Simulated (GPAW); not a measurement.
# Core-hole calculation of the N K edge in VN2 (I4/mcm)

What does one-electron theory with a core hole give for the N K edge of VN2 (I4/mcm)?

Main program and level: GPAW 26.7.0; X-ray absorption from dipole matrix elements to empty bands, plane-wave PAW LDA.

## 1. The structure

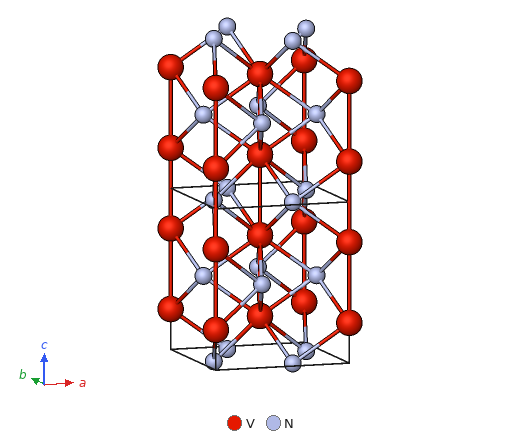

The starting structure, seen slightly off an axis (vanadium red, nitrogen light blue). 1×1×2 cells are drawn. This picture shows the conventional cell, with its axes. Some periodic images of atoms are drawn too.

Coordinates:

```
V N
1.0
    -2.15075    2.15075    2.49135
     2.15075   -2.15075    2.49135
     2.15075    2.15075   -2.49135
V N
2 4
Direct
  0.75000 0.75000 0.00000
  0.25000 0.25000 0.00000
  0.38490 0.11510 0.50000
  0.88490 0.38490 0.26980
  0.61510 0.88490 0.50000
  0.11510 0.61510 0.73020
```

## 2. Ground state of the crystal

A plain self-consistent run shows whether there is a gap and which moments survive; both decide the set-up of the core-hole run.

The input, scf.py:

```python
import numpy as np
from ase import Atoms
from ase.parallel import parprint, paropen
from gpaw import GPAW, PW, FermiDirac, Mixer, MixerDif, setup_paths
from gpaw.test import gen
setup_paths.insert(0, '.')
gen('N', name='nch1s', xcname='LDA', corehole=(1, 0, 0), write_xml=True)
from gpaw.mpi import world
world.barrier()

atoms = Atoms('V2N4',
    cell=[[-2.15075, 2.15075, 2.49135],
     [2.15075, -2.15075, 2.49135],
     [2.15075, 2.15075, -2.49135]],
    scaled_positions=[[0.75, 0.75, 0],
     [0.25, 0.25, 0],
     [0.3849, 0.1151, 0.5],
     [0.8849, 0.3849, 0.2698],
     [0.6151, 0.8849, 0.5],
     [0.1151, 0.6151, 0.7302]],
    magmoms=[2.0, -2.0, 0.0, 0.0, 0.0, 0.0],
    pbc=True)
atoms.calc = calc = GPAW(legacy_gpaw=True, mode=PW(500), xc='LDA', setups={2: 'nch1s'},
    kpts={'size': (8, 8, 8), 'gamma': True}, occupations=FermiDirac(0.05),
    charge=0, mixer=MixerDif(0.05, 8, 50), maxiter=150,
    convergence={'density': 0.0001}, txt='scf.txt')
energy = atoms.get_potential_energy() + calc.get_reference_energy()
ef = calc.get_fermi_level()
out = dict(energy=energy, fermi=ef, forces=atoms.get_forces().tolist(), magmoms=atoms.get_magnetic_moments().tolist())
parprint(f'all-electron energy {energy:.4f} eV, Fermi level {ef:.4f} eV')
ev = np.array([[calc.get_eigenvalues(k, s) for k in range(len(calc.get_ibz_k_points()))] for s in range(calc.get_number_of_spins())])
out['homo'], out['lumo'], out['counts'] = ev[ev < ef].max(), ev[ev > ef].min(), sorted(set((ev < ef).sum((0, 2)).tolist()))
out['filled'] = (ev[:, 0] < ef).sum(1).tolist()
import json
with paropen('out.json', 'w') as f:
    json.dump(out, f)
```

Launch:

```console
OMP_NUM_THREADS=1 mpirun -n 4 gpaw python scf.py
```

Numbers of over 12 decimals in the logs are rounded to 6 here.

Log:

```text
Input parameters:
  convergence: {density: 0.0001}
  kpts: {gamma: True,
         size: (8, 8, 8)}
  maxiter: 150
  mixer: {backend: pulay,
          beta: 0.05,
          method: difference,
          nmaxold: 8,
          weight: 50}
  mode: {ecut: 500.0,
         name: pw}
  occupations: {fixmagmom: False,
                name: fermi-dirac,
                width: 0.05}
  setups: {2: nch1s}

Initialize ...

[... PAW data sets ...]

Reference energy: -57418.701443  # eV

Spin-polarized calculation.
Initial magnetic moment: 0.000000

[... convergence settings ...]
Symmetries present (total): 1
  [... symmetry matrices ...]

512 k-points: 8 x 8 x 8 Monkhorst-Pack grid + [1/16,1/16,1/16]
260 k-points in the irreducible part of the Brillouin zone
       k-points in crystal coordinates                weights
   0:     0.00000000    0.00000000    0.00000000          1/512
   1:     0.00000000    0.00000000    0.12500000          2/512
   2:     0.00000000    0.00000000    0.25000000          2/512
   3:     0.00000000    0.00000000    0.37500000          2/512
   4:     0.00000000    0.00000000    0.50000000          1/512
   5:     0.00000000    0.12500000   -0.37500000          2/512
   6:     0.00000000    0.12500000   -0.25000000          2/512
   7:     0.00000000    0.12500000   -0.12500000          2/512
   8:     0.00000000    0.12500000    0.00000000          2/512
   9:     0.00000000    0.12500000    0.12500000          2/512
          ...
 259:     0.50000000    0.50000000    0.50000000          1/512

Wave functions: Plane wave expansion
  Cutoff energy: 500.000 eV
  Number of coefficients (min, max): 1145, 1185
  Pulay-stress correction: 0.000000 eV/Ang^3 (de/decut=0.000000)
  Using FFTW library
  Wavefunction extrapolation:
    Improved wavefunction reuse through dual PAW basis

Occupation numbers: Fermi-Dirac:
  width: 0.0500  # eV

Eigensolver
   Davidson(niter=2)

Densities:
  Coarse grid: 21*21*21 grid
  Fine grid: 42*42*42 grid
  Total Charge: 0.000000

Density mixing:
  Method: difference
  Backend: pulay
  Linear mixing parameter: 0.05
  old densities: 8
  Width of damping distribution: 1.1
  Damping of long wavelength oscillations: 50

[... Hamiltonian set-up ...]
Number of atoms: 6
Number of atomic orbitals: 42
Number of bands in calculation: 32
Number of valence electrons: 46
Bands to converge: occupied

... initialized

Initializing position-dependent things.

Density initialized from atomic densities
Creating initial wave functions:
  32 bands from LCAO basis set

        V
             N

        V N
               N

Atomic positions and initial magnetic moments

Positions:
   0 V      0.000000   -0.000000    3.737025    ( 0.0000,  0.0000,  2.0000)
   1 V      0.000000    0.000000    1.245675    ( 0.0000,  0.0000, -2.0000)
   2 N      0.495103    1.655647    0.000000    ( 0.0000,  0.0000,  0.0000)
   3 N     -0.495103    1.655647    2.491350    ( 0.0000,  0.0000,  0.0000)
   4 N      1.655647    0.495103    2.491350    ( 0.0000,  0.0000,  0.0000)
   5 N      2.645853    0.495103   -0.000000    ( 0.0000,  0.0000,  0.0000)

Unit cell:
           periodic     x           y           z      points  spacing
  1. axis:    yes   -2.150750    2.150750    2.491350    21     0.1550
  2. axis:    yes    2.150750   -2.150750    2.491350    21     0.1550
  3. axis:    yes    2.150750    2.150750   -2.491350    21     0.1448

  Lengths:   3.931701   3.931701   3.931701
  Angles:  113.673308 113.673308 101.359109

Effective grid spacing dv^(1/3) = 0.1707

iter:   1   -59.013207                   +0.0000
iter:   2   -58.521997   -0.63  -1.06    +0.0000
iter:   3   -57.108027   -0.77  -1.13    -0.0000
iter:   4   -57.035259   -2.00  -1.39    +0.0000
iter:   5   -56.940891   -0.99  -1.39    -0.0000
iter:   6   -56.779939   -1.97  -1.71    +0.0000
iter:   7   -56.871197   -2.29  -2.08    +0.0000
iter:   8   -56.746465   -2.25  -1.87    +0.0000
iter:   9   -56.746815   -3.31  -2.84    -0.0000
iter:  10   -56.746732c  -3.97  -2.98    -0.0000
iter:  11   -56.746695c  -4.03  -3.12    -0.0000
iter:  12   -56.746605c  -5.03  -3.60    -0.0000
iter:  13   -56.746620c  -5.86  -3.74    -0.0000
iter:  14   -56.746636c  -5.77  -4.06c   -0.0000
iter:  15   -56.746631c  -6.80  -4.23c   -0.0000
iter:  16   -56.746623c  -6.57  -4.54c   -0.0000
iter:  17   -56.746629c  -6.87  -4.50c   -0.0000
iter:  18   -56.746630c  -7.26  -4.61c   -0.0000
iter:  19   -56.746629c  -8.30c -4.38c   -0.0000

Converged after 19 iterations.

Dipole moment: (0.000000, -0.000000, 0.000000) |e|*Ang

Total magnetic moment: (0.000000, 0.000000, -0.000000)
Local magnetic moments:
   0 V  ( 0.000000,  0.000000,  0.000008)
   1 V  ( 0.000000,  0.000000, -0.000008)
   2 N  ( 0.000000,  0.000000, -0.000000)
   3 N  ( 0.000000,  0.000000, -0.000000)
   4 N  ( 0.000000,  0.000000,  0.000000)
   5 N  ( 0.000000,  0.000000,  0.000000)

Energy contributions relative to reference atoms: (reference = -57418.701443)

Kinetic:         +6.466989
Potential:       -7.891560
External:        +0.000000
XC:             -55.146865
Entropy (-ST):   -0.021661
Local:           -0.164363
SIC:             +0.000000
--------------------------
Free energy:    -56.757460
Extrapolated:   -56.746629

Spin contamination: 0.000010 electrons
Showing only first 2 kpts
                      Up                     Down
 Kpt  Band  Eigenvalues  Occupancy  Eigenvalues  Occupancy
  0    21      9.66641    1.00000      9.66641    1.00000
  0    22      9.66641    1.00000      9.66641    1.00000
  0    23     13.02776    0.00000     13.02776    0.00000
  0    24     13.16158    0.00000     13.16158    0.00000

  1    21      9.72170    1.00000      9.72170    1.00000
  1    22      9.78921    1.00000      9.78921    1.00000
  1    23     12.86122    0.00001     12.86122    0.00001
  1    24     13.15292    0.00000     13.15292    0.00000

Fermi level: 12.26945

No gap
No difference between direct/indirect transitions

Forces in eV/Ang:
  0 V    -0.00001    0.00001   -0.00000
  1 V     0.00001   -0.00001    0.00000
  2 N    -0.44650    0.44638   -0.00008
  3 N     0.44644    0.44657   -0.00003
  4 N     0.44650   -0.44638    0.00008
  5 N    -0.44644   -0.44657    0.00003
Scalar-relativistic atomic LDA calculation for N (Nitrogen, Z=7)
Core hole in 1s state (1s occupation: 2.0)
300 radial gridpoints.
|------------------------------------------------|
|------------------------------------------------|
[... the atom generator's iteration count ...]

Energy contributions:
-------------------------
Kinetic:      +53.816217
XC:            -6.142385
Potential:   -101.727472
-------------------------
Total:        -54.053639

state      eigenvalue         ekin         rmax
-----------------------------------------------
1s^2.0 :   -14.019608    21.782698        0.149
2s^2.0 :    -0.676924     2.368146        1.016
2p^3.0 :    -0.265967     1.838177        0.965
-----------------------------------------------
(units: Bohr and Hartree)

Generating PAW setup
Kinetic energy of the core from tauc = 43.592016
Cutoffs:
rc(s)=1.140
rc(p)=1.000
rc(d)=1.090
rc(vbar)=1.120
rc(comp)=1.090
rc(nct)=1.140

Kinetic energy of the core states: 43.565395
Charge: 0.0
Core electrons: 2.0
Valence electrons: 5.0
Pseudo-core charge: 0.013034
Shape function alpha=8.417
Pseudo-electron charge 5.012684
state    eigenvalue         norm
--------------------------------
2s(2) :    -0.676924     1.071713
*s    :     0.323076
2p(3) :    -0.265967     0.952074
*p    :     0.734033
*d    :     0.000000
--------------------------------

Diagonalizing with gridspacing h=0.050

state   all-electron     PAW
-------------------------------
2s:      -0.676924    -0.677975
2p:      -0.265967    -0.268121
*d:                    0.048644
*f:                    0.076426
-------------------------------
all-electron energy -57475.4481 eV, Fermi level 12.2694 eV
```

Wall time 3.3 min (4 MPI ranks of Intel Xeon Platinum 8559C (Emerald Rapids), shared host); peak memory 0.35 GiB.

The mesh shows no gap, so the system is treated as a metal and the core electron is put at the Fermi level (neutral cell).

## 3. Supercell without a hole, the energy reference

The photon energy needs a difference of total energies, so the cell and mesh of the coming hole run are first run without a hole.

scf.py: that of step 2 with these lines changed.

```diff
@@ -10,16 +10,34 @@
 
-atoms = Atoms('V2N4',
-    cell=[[-2.15075, 2.15075, 2.49135],
-     [2.15075, -2.15075, 2.49135],
-     [2.15075, 2.15075, -2.49135]],
-    scaled_positions=[[0.75, 0.75, 0],
-     [0.25, 0.25, 0],
-     [0.3849, 0.1151, 0.5],
-     [0.8849, 0.3849, 0.2698],
-     [0.6151, 0.8849, 0.5],
-     [0.1151, 0.6151, 0.7302]],
-    magmoms=[2.0, -2.0, 0.0, 0.0, 0.0, 0.0],
+atoms = Atoms('V8N16',
+    cell=[[4.3015, 4.3015, 0],
+     [-4.3015, 4.3015, 0],
+     [0, 4.3015, 4.9827]],
+    scaled_positions=[[0.625, 0.625, 0.75],
+     [0.125, 0.125, 0.75],
+     [0.875, 0.375, 0.25],
+     [0.375, 0.875, 0.25],
+     [0.875, 0.875, 0.25],
+     [0.375, 0.375, 0.25],
+     [0.125, 0.625, 0.75],
+     [0.625, 0.125, 0.75],
+     [0.25, 0.1349, 0],
+     [0.75, 0.6349, 0],
+     [0.5, 0.8849, 0.5],
+     [0, 0.3849, 0.5],
+     [0.8849, 0, 0.5],
+     [0.3849, 0.5, 0.5],
+     [0.1349, 0.75, 0],
+     [0.6349, 0.25, 0],
+     [0, 0.6151, 0.5],
+     [0.5, 0.1151, 0.5],
+     [0.25, 0.3651, 0],
+     [0.75, 0.8651, 0],
+     [0.3651, 0.75, 0],
+     [0.8651, 0.25, 0],
+     [0.6151, 0.5, 0.5],
+     [0.1151, 0, 0.5]],
+    magmoms=[2.0, 2.0, 2.0, 2.0, -2.0, -2.0, -2.0, -2.0, 0.0, 0.0, 0.0, 0.0, 0.0, 0.0, 0.0, 0.0, 0.0, 0.0, 0.0, 0.0, 0.0, 0.0, 0.0, 0.0],
     pbc=True)
-atoms.calc = calc = GPAW(legacy_gpaw=True, mode=PW(500), xc='LDA', setups={2: 'nch1s'},
-    kpts={'size': (8, 8, 8), 'gamma': True}, occupations=FermiDirac(0.05),
+atoms.calc = calc = GPAW(legacy_gpaw=True, mode=PW(500), xc='LDA', setups={8: 'nch1s'},
+    kpts={'size': (3, 3, 3), 'gamma': True}, occupations=FermiDirac(0.1),
     charge=0, mixer=MixerDif(0.05, 8, 50), maxiter=150,
```

Log:

```text
Input parameters:
  convergence: {density: 0.0001}
  kpts: {gamma: True,
         size: (3, 3, 3)}
  maxiter: 150
  mixer: {backend: pulay,
          beta: 0.05,
          method: difference,
          nmaxold: 8,
          weight: 50}
  mode: {ecut: 500.0,
         name: pw}
  occupations: {fixmagmom: False,
                name: fermi-dirac,
                width: 0.1}
  setups: {8: nch1s}

Initialize ...

[...]
2s(2) :    -0.676924     1.071713
*s    :     0.323076
2p(3) :    -0.265967     0.952074
*p    :     0.734033
*d    :     0.000000
--------------------------------

Diagonalizing with gridspacing h=0.050

state   all-electron     PAW
-------------------------------
2s:      -0.676924    -0.677975
2p:      -0.265967    -0.268121
*d:                    0.048644
*f:                    0.076426
-------------------------------
all-electron energy -229901.7051 eV, Fermi level 12.2409 eV
[key lines of the parts left out:]
Converged after 37 iterations.
Dipole moment: (-0.000000, -0.000022, 0.000001) |e|*Ang
Free energy:   -227.078689
Fermi level: 12.24091
```

It took 6 min on 4 MPI ranks; peak memory 0.64 GiB; 24 min of CPU time.

Reference energy: -229901.705 eV with the cores included.

(Part 1 of 2 ends here.)

[Banner, clock and machine lines of the logs are left out without a mark of their own.]

[Logs are printed without paths, hosts, clocks, repeated set-up lines and the standing remarks that a program may print on its own settings, such as how far it seeks lower states.]

[Hosts, paths, dates, database ids (printed as entryN), source tags and the programs' standing remarks are cut or masked in the printed files.]

[Lists of maxima count a maximum above −3 eV only where it reaches 4 % of the highest in the window and stands out from its surroundings by 2 % of it (1.5 % where it reaches 55 %); shoulders and weaker maxima are passed over, and of the rest the first, up to two pre-edge ones and the few strongest are named.]
